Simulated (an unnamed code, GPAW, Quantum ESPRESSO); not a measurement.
# The (100) face of CsCl-type TiAl (slab Ti2Al3): surface electronic structure, part 5 of 7

How far below the vacuum do the levels of the (100) face of CsCl-type TiAl (slab Ti2Al3) lie, and where along the normal do they sit?

unnamed code, Quantum ESPRESSO 7.5 and GPAW 26.7.0; DFT, LDA, plane-wave PAW, default files, scalar-relativistic (the session's first sound run).

So far, work function, upper face (eV): step 3 (relaxation, LDA) 3.52; step 4 (layer-resolved bands, DOS and potential, LDA) 3.53; step 6 (Quantum ESPRESSO: planar potential) 3.54.

## (8) Quantum ESPRESSO: bands

Level of this step: DFT, LDA, plane waves, ultrasoft GBRV pseudopotentials, scalar-relativistic (Quantum ESPRESSO).

The bands are solved at chosen points on the fixed potential, and their plane-wave coefficients give each state's share by layer.

The input, bands.in:

```
&control
  calculation = 'bands'
  prefix = 'pes'
  outdir = './tmp'
  pseudo_dir = './pp'
  verbosity = 'high'
/
&system
  ibrav = 0
  nat = 5
  ntyp = 2
  ecutwfc = 40.0
  ecutrho = 200.0
  occupations = 'smearing'
  nbnd = 25
  smearing = 'fd'
  degauss = 0.00367
/
&electrons
  conv_thr = 5e-09
  mixing_beta = 0.3
  electron_maxstep = 120
  mixing_mode = 'local-TF'
  diago_full_acc = .true.
/
ATOMIC_SPECIES
Al 26.9815 al_lda_v1.uspp.F.UPF
Ti 47.8670 ti_lda_v1.4.uspp.F.UPF
CELL_PARAMETERS angstrom
 3.179064000 0.000000000 0.000000000
 0.000000000 3.179064000 0.000000000
 0.000000000 0.000000000 20.358128000
ATOMIC_POSITIONS crystal
Al 0.500000000 0.500000000 0.643861720
Ti 1.000000000 1.000000000 0.574774570
Al 0.500000000 0.500000000 0.500000000
Ti 1.000000000 1.000000000 0.425225430
Al 0.500000000 0.500000000 0.356138280
K_POINTS crystal
48
 0.50000000 0.50000000 0.00000000 1
 0.47500000 0.47500000 0.00000000 1
 0.45000000 0.45000000 0.00000000 1
 0.42500000 0.42500000 0.00000000 1
 0.40000000 0.40000000 0.00000000 1
 0.37500000 0.37500000 0.00000000 1
 ! [... 40 more points ...]
 0.50000000 0.42857143 0.00000000 1
 0.50000000 0.46428571 0.00000000 1
```

Command:

```
$ OMP_NUM_THREADS=1 mpirun -n 8 pw.x -nk 8 -in bands.in > bands.out
```

Output:

```text
[banner, memory and clock lines left out]
Program PWSCF v.7.5 starts

          URL

     Atomic positions and unit cell read from directory:
     ./tmp/pes.save/

     Message from routine setup:
     using ibrav=0 with symmetry is DISCOURAGED, use correct ibrav instead

     G-vector sticks info

     bravais-lattice index     =            0
     lattice parameter (alat)  =       6.0076  a.u.
     unit-cell volume          =    1388.4588 (a.u.)^3
     number of atoms/cell      =            5
     number of atomic types    =            2
     number of electrons       =        33.00
     number of Kohn-Sham states=           25
     kinetic-energy cutoff     =      40.0000  Ry
     charge density cutoff     =     200.0000  Ry
     Exchange-correlation=  SLA  PZ   NOGX NOGC
                           (   1   1   0   0   0   0   0)

     celldm(1)=   6.007560  celldm(2)=   0.000000  celldm(3)=   0.000000
     celldm(4)=   0.000000  celldm(5)=   0.000000  celldm(6)=   0.000000

     crystal axes: (cart. coord. in units of alat)
               a(1) = (   1.000000   0.000000   0.000000 )
               a(2) = (   0.000000   1.000000   0.000000 )
               a(3) = (   0.000000   0.000000   6.403812 )

     reciprocal axes: (cart. coord. in units 2 pi/alat)
               b(1) = (  1.000000  0.000000  0.000000 )
               b(2) = (  0.000000  1.000000  0.000000 )
               b(3) = (  0.000000  0.000000  0.156157 )

     PseudoPot. # 1 for Al read from file:
     ./pp/al_lda_v1.uspp.F.UPF
     Pseudo is Ultrasoft + core correction, Zval =  3.0
     Generated by new atomic code, or converted to UPF format
     Using radial grid of  893 points,  3 beta functions with:
                l(1) =   0
                l(2) =   1
                l(3) =   2
     Q(r) pseudized with  8 coefficients,  rinner =    0.900   0.900   0.900
                                                       0.900   0.900

     PseudoPot. # 2 for Ti read from file:
     ./pp/ti_lda_v1.4.uspp.F.UPF
     Pseudo is Ultrasoft + core correction, Zval = 12.0
     Generated by new atomic code, or converted to UPF format
     Using radial grid of  851 points,  6 beta functions with:
                l(1) =   0
                l(2) =   0
                l(3) =   1
                l(4) =   1
                l(5) =   2
                l(6) =   2
     Q(r) pseudized with  6 coefficients,  rinner =    1.000   1.000   1.000
                                                       1.000   1.000

     atomic species   valence    mass     pseudopotential
     Al                3.00    26.98150     Al( 1.00)
     Ti               12.00    47.86700     Ti( 1.00)

     16 Sym. Ops., with inversion, found

                                    s                        frac. trans.

      isym =  1     identity

 cryst.   s( 1) = (     1          0          0      )
                  (     0          1          0      )
                  (     0          0          1      )

 cart.    s( 1) = (  1.0000000  0.0000000  0.0000000 )
                  (  0.0000000  1.0000000  0.0000000 )
                  (  0.0000000  0.0000000  1.0000000 )

      isym =  2     180 deg rotation - cart. axis [0,0,1]

 cryst.   s( 2) = (    -1          0          0      )
                  (     0         -1          0      )
                  (     0          0          1      )

 cart.    s( 2) = ( -1.0000000  0.0000000  0.0000000 )
                  (  0.0000000 -1.0000000  0.0000000 )
                  (  0.0000000  0.0000000  1.0000000 )

      isym =  3     180 deg rotation - cart. axis [0,1,0]

 cryst.   s( 3) = (    -1          0          0      )
                  (     0          1          0      )
                  (     0          0         -1      )

 cart.    s( 3) = ( -1.0000000  0.0000000  0.0000000 )
                  (  0.0000000  1.0000000  0.0000000 )
                  (  0.0000000  0.0000000 -1.0000000 )

      isym =  4     180 deg rotation - cart. axis [1,0,0]

 cryst.   s( 4) = (     1          0          0      )
                  (     0         -1          0      )
                  (     0          0         -1      )

 cart.    s( 4) = (  1.0000000  0.0000000  0.0000000 )
                  (  0.0000000 -1.0000000  0.0000000 )
                  (  0.0000000  0.0000000 -1.0000000 )

      isym =  5     180 deg rotation - cart. axis [1,1,0]

 cryst.   s( 5) = (     0          1          0      )
[...]
cart.    s( 5) = (  0.0000000  1.0000000  0.0000000 )
[...]
isym =  6     180 deg rotation - cart. axis [1,-1,0]

 cryst.   s( 6) = (     0         -1          0      )
[...]
cart.    s( 6) = (  0.0000000 -1.0000000  0.0000000 )
[...]
isym =  7      90 deg rotation - cart. axis [0,0,-1]

 cryst.   s( 7) = (     0         -1          0      )
[...]
cart.    s( 7) = (  0.0000000  1.0000000  0.0000000 )
[...]
isym =  8      90 deg rotation - cart. axis [0,0,1]

 cryst.   s( 8) = (     0          1          0      )
[...]
cart.    s( 8) = (  0.0000000 -1.0000000  0.0000000 )
[...]
isym =  9     inversion

 cryst.   s( 9) = (    -1          0          0      )
[...]
cart.    s( 9) = ( -1.0000000  0.0000000  0.0000000 )
[...]
isym = 10     inv. 180 deg rotation - cart. axis [0,0,1]

 cryst.   s(10) = (     1          0          0      )
[...]
cart.    s(10) = (  1.0000000  0.0000000  0.0000000 )
[...]
isym = 11     inv. 180 deg rotation - cart. axis [0,1,0]

 cryst.   s(11) = (     1          0          0      )
[...]
cart.    s(11) = (  1.0000000  0.0000000  0.0000000 )
[...]
isym = 12     inv. 180 deg rotation - cart. axis [1,0,0]

 cryst.   s(12) = (    -1          0          0      )
[...]
cart.    s(12) = ( -1.0000000  0.0000000  0.0000000 )
[...]
isym = 13     inv. 180 deg rotation - cart. axis [1,1,0]

 cryst.   s(13) = (     0         -1          0      )
[...]
cart.    s(13) = (  0.0000000 -1.0000000  0.0000000 )
[...]
isym = 14     inv. 180 deg rotation - cart. axis [1,-1,0]

 cryst.   s(14) = (     0          1          0      )
[...]
cart.    s(14) = (  0.0000000  1.0000000  0.0000000 )
[...]
isym = 15     inv.  90 deg rotation - cart. axis [0,0,-1]

 cryst.   s(15) = (     0          1          0      )
                  (    -1          0          0      )
[...]
4        Ti     tau(   4) = (  1.0000000  1.0000000  0.4252254  )
         5        Al     tau(   5) = (  0.5000000  0.5000000  0.3561383  )

     number of k points=    48  Fermi-Dirac smearing, width (Ry)=  0.0037
                       cart. coord. in units 2pi/alat
        k(    1) = (   0.5000000   0.5000000   0.0000000), wk =   0.0416667
        k(    2) = (   0.4750000   0.4750000   0.0000000), wk =   0.0416667
        k(    3) = (   0.4500000   0.4500000   0.0000000), wk =   0.0416667
        k(    4) = (   0.4250000   0.4250000   0.0000000), wk =   0.0416667
        k(    5) = (   0.4000000   0.4000000   0.0000000), wk =   0.0416667
        k(    6) = (   0.3750000   0.3750000   0.0000000), wk =   0.0416667
        k(    7) = (   0.3500000   0.3500000   0.0000000), wk =   0.0416667
        k(    8) = (   0.3250000   0.3250000   0.0000000), wk =   0.0416667
        k(    9) = (   0.3000000   0.3000000   0.0000000), wk =   0.0416667
        k(   10) = (   0.2750000   0.2750000   0.0000000), wk =   0.0416667
        k(   11) = (   0.2500000   0.2500000   0.0000000), wk =   0.0416667
        k(   12) = (   0.2250000   0.2250000   0.0000000), wk =   0.0416667
        k(   13) = (   0.2000000   0.2000000   0.0000000), wk =   0.0416667
        k(   14) = (   0.1750000   0.1750000   0.0000000), wk =   0.0416667
        k(   15) = (   0.1500000   0.1500000   0.0000000), wk =   0.0416667
        k(   16) = (   0.1250000   0.1250000   0.0000000), wk =   0.0416667
[...]
cryst. coord.
[...]
k(   41) = (   0.5000000   0.2142857   0.0000000), wk =   0.0416667
        k(   42) = (   0.5000000   0.2500000   0.0000000), wk =   0.0416667
        k(   43) = (   0.5000000   0.2857143   0.0000000), wk =   0.0416667
        k(   44) = (   0.5000000   0.3214286   0.0000000), wk =   0.0416667
        k(   45) = (   0.5000000   0.3571429   0.0000000), wk =   0.0416667
        k(   46) = (   0.5000000   0.3928571   0.0000000), wk =   0.0416667
        k(   47) = (   0.5000000   0.4285714   0.0000000), wk =   0.0416667
        k(   48) = (   0.5000000   0.4642857   0.0000000), wk =   0.0416667

     Dense  grid:    66357 G-vectors     FFT dimensions: (  27,  27, 180)

     Smooth grid:    47347 G-vectors     FFT dimensions: (  25,  25, 160)

     Check: negative core charge=   -0.000001

     The potential is recalculated from file :
     ./tmp/pes.save/charge-density

     negative rho (up, down):  2.864E-03 0.000E+00
     Starting wfcs are   32 randomized atomic wfcs

     Band Structure Calculation
     Davidson diagonalization with overlap

     Computing kpt #:     1  of     6 on this pool

     Computing kpt #:     2  of     6 on this pool

     Computing kpt #:     3  of     6 on this pool

     Computing kpt #:     4  of     6 on this pool

     Computing kpt #:     5  of     6 on this pool

     Computing kpt #:     6  of     6 on this pool

     ethr =  1.52E-11,  avg # of iterations = 43.9

     End of band structure calculation

          k = 0.5000 0.5000 0.0000 (  5968 PWs)   bands (ev):

   -54.1495 -54.1368 -30.8547 -30.8547 -30.8373 -30.8373 -30.8362 -30.7137
    -3.1737  -2.2373  -0.8776  -0.8776   0.2169   0.2169   0.4464   0.4464
     1.2839   2.3119   3.1493   3.3019   3.7962   3.7962   4.8229   4.8694
     5.4894

          k = 0.4750 0.4750 0.0000 (  5974 PWs)   bands (ev):

   -54.1496 -54.1370 -30.8539 -30.8537 -30.8365 -30.8365 -30.8363 -30.7139
    -3.1874  -2.2453  -0.9153  -0.8657   0.1813   0.2267   0.3299   0.4503
     1.3683   2.3774   3.1714   3.2812   3.7587   3.7590   4.8194   4.8974
     5.3518

          k = 0.4500 0.4500 0.0000 (  5974 PWs)   bands (ev):

   -54.1502 -54.1375 -30.8514 -30.8509 -30.8373 -30.8341 -30.8336 -30.7146
    -3.2331  -2.2736  -1.0172  -0.8300   0.0798   0.0885   0.2557   0.4620
     1.5371   2.5494   3.2034   3.2488   3.6501   3.6589   4.8106   4.9709
     5.0456

          k = 0.4250 0.4250 0.0000 (  5986 PWs)   bands (ev):

   -54.1512 -54.1384 -30.8474 -30.8462 -30.8386 -30.8301 -30.8291 -30.7156
    -3.3225  -2.3344  -1.1608  -0.7713  -0.1871  -0.0261   0.3032   0.4815
     1.7098   2.7709   3.1236   3.2914   3.5051   3.5219   4.7103   4.8011
     5.0709

          k = 0.4000 0.4000 0.0000 (  5992 PWs)   bands (ev):

   -54.1524 -54.1397 -30.8423 -30.8400 -30.8398 -30.8246 -30.8229 -30.7171
    -3.4683  -2.4436  -1.3339  -0.6905  -0.4017  -0.1229   0.3679   0.5087
     1.8600   2.9719   2.9919   3.1838   3.3689   3.5016   4.4245   4.7971
     5.1849

          k = 0.3750 0.3750 0.0000 (  5984 PWs)   bands (ev):

   -54.1540 -54.1413 -30.8429 -30.8346 -30.8319 -30.8176 -30.8152 -30.7188
[...]
5.3077

          k = 0.3500 0.3500 0.0000 (  5978 PWs)   bands (ev):

[...]
5.4385

          k = 0.3250 0.3250 0.0000 (  5968 PWs)   bands (ev):

[...]
5.5781

          k = 0.3000 0.3000 0.0000 (  5956 PWs)   bands (ev):

[...]
5.7277

          k = 0.2750 0.2750 0.0000 (  5963 PWs)   bands (ev):

[...]
5.8885

          k = 0.2500 0.2500 0.0000 (  5943 PWs)   bands (ev):

[...]
6.0618

          k = 0.2250 0.2250 0.0000 (  5931 PWs)   bands (ev):

[...]
6.1594

          k = 0.2000 0.2000 0.0000 (  5919 PWs)   bands (ev):

[...]
6.0074

          k = 0.1750 0.1750 0.0000 (  5919 PWs)   bands (ev):

[...]
5.8037

          k = 0.1500 0.1500 0.0000 (  5927 PWs)   bands (ev):

[...]
5.8167

          k = 0.1250 0.1250 0.0000 (  5929 PWs)   bands (ev):

[...]
5.7293

[...]
k = 0.5000 0.2143 0.0000 (  5972 PWs)   bands (ev):

[...]
4.9909

          k = 0.5000 0.2500 0.0000 (  5968 PWs)   bands (ev):

[...]
4.9879

          k = 0.5000 0.2857 0.0000 (  5988 PWs)   bands (ev):

[...]
4.9913

          k = 0.5000 0.3214 0.0000 (  5976 PWs)   bands (ev):

[...]
4.9992

          k = 0.5000 0.3571 0.0000 (  5984 PWs)   bands (ev):

[...]
4.9981

          k = 0.5000 0.3929 0.0000 (  5976 PWs)   bands (ev):

[...]
-3.2868  -2.3084  -1.0960  -0.9720  -0.0661   0.0518   0.1602   0.4235
     1.7114   2.7927   3.1451   3.2999   3.3749   3.7132   4.6091   4.9820
     4.9831

          k = 0.5000 0.4286 0.0000 (  5968 PWs)   bands (ev):

   -54.1502 -54.1375 -30.8560 -30.8462 -30.8385 -30.8373 -30.8290 -30.7146
    -3.2262  -2.2687  -0.9730  -0.9060   0.1359   0.1436   0.1852   0.4130
     1.5446   2.5563   3.2239   3.2311   3.5735   3.7571   4.7802   4.9452
     5.1208

          k = 0.5000 0.4643 0.0000 (  5984 PWs)   bands (ev):

   -54.1497 -54.1370 -30.8550 -30.8525 -30.8376 -30.8365 -30.8352 -30.7140
    -3.1872  -2.2451  -0.9007  -0.8828   0.1987   0.2079   0.3455   0.4328
     1.3707   2.3788   3.1721   3.2806   3.7325   3.7861   4.8180   4.8955
     5.3627

     XML data file, pseudopotentials, collected wavefunctions

```

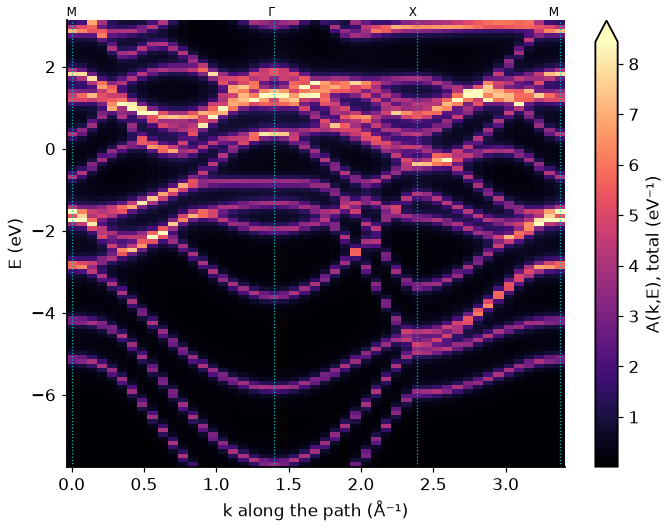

A(k,E), total over k along the path and E. Zero: Fermi level.

Peaks of A(k,E) at the labelled points: for each region the eleven nearest the zero at most, each over 6 % of that point's highest, and the highest may be left out; weight and spread sum the levels within three half widths or 0.3 eV, so near peaks share levels. Peaks of the spectral function, the first 40 of 93 rows:

| point | weight on | E (eV) | A (1/eV) | weight near the peak | rms spread of levels (eV) |
| --- | --- | --- | --- | --- | --- |
| M | total | -4.2 | 4.052 | 1 | 0 |
| M | total | -2.84 | 8.052 | 2 | 0 |
| M | total | -1.74 | 8.919 | 4 | 0.115 |
| M | total | -1.52 | 8.902 | 4 | 0.115 |
| M | total | -0.68 | 4.149 | 1 | 0 |
| M | total | 0.36 | 4.097 | 1 | 0 |
| M | total | 1.2 | 5.075 | 2 | 0.076 |
| M | total | 1.34 | 5.13 | 2 | 0.076 |
| M | total | 1.84 | 8.187 | 2 | 0 |
| M | total | 2.88 | 7.447 | 2 | 0.023 |
| M | top | -4.2 | 1.595 | 0.396 | 0 |
| M | top | -2.84 | 0.93 | 0.223 | 0 |
| M | top | -1.74 | 4.113 | 1.787 | 0.115 |
| M | top | -1.52 | 3.81 | 1.787 | 0.115 |
| M | top | -0.68 | 0.867 | 0.2 | 0 |
| M | top | 0.36 | 1.562 | 0.382 | 0 |
| M | top | 1.2 | 2.269 | 0.892 | 0.076 |
| M | top | 1.34 | 2.196 | 0.892 | 0.076 |
| M | top | 1.84 | 1.902 | 0.453 | 0 |
| M | top | 2.88 | 3.057 | 0.824 | 0.023 |
| M | middle | -5.14 | 1.6 | 0.401 | 0 |
| M | middle | -4.2 | 0.861 | 0.207 | 0 |
| M | middle | -2.84 | 6.192 | 1.554 | 0 |
| M | middle | -1.74 | 0.694 | 0.425 | 0.105 |
| M | middle | -1.52 | 1.282 | 0.425 | 0.105 |
| M | middle | -0.68 | 2.415 | 0.6 | 0 |
| M | middle | 0.36 | 0.972 | 0.236 | 0 |
| M | middle | 1.34 | 0.738 | 0.217 | 0.074 |
| M | middle | 1.84 | 4.382 | 1.094 | 0 |
| M | middle | 2.88 | 1.334 | 0.352 | 0.023 |
| Γ | total | -3.6 | 3.992 | 1 | 0 |
| Γ | total | -1.98 | 4.094 | 1 | 0 |
| Γ | total | -1.34 | 4.182 | 1 | 0 |
| Γ | total | -0.82 | 4.107 | 1 | 0 |
| Γ | total | 0.38 | 8.107 | 2 | 0 |
| Γ | total | 1.08 | 5.361 | 4 | 0.113 |
| Γ | total | 1.32 | 10.98 | 4 | 0.113 |
| Γ | total | 1.8 | 5.494 | 2 | 0.068 |
| Γ | total | 1.9 | 5.342 | 2 | 0.068 |
| Γ | total | 3.02 | 4.188 | 1 | 0 |

Levels are drawn here with a half width of 0.08 eV, so heights of A(k,E) don't compare between steps with other widths.

(Continued in part 6 of 7.)

[Logs are printed without paths, hosts, clocks, repeated set-up lines and the standing remarks that a program may print on its own settings, such as how far it seeks lower states.]

[Hosts, paths, dates, database ids (printed as entryN), source tags and the programs' standing remarks are cut or masked in the printed files.]

[Maps of the electrostatic potential energy from the unnamed code leave out the sawtooth potential of an applied field or a dipole correction, so their vacuum need not be flat; work functions include it.]
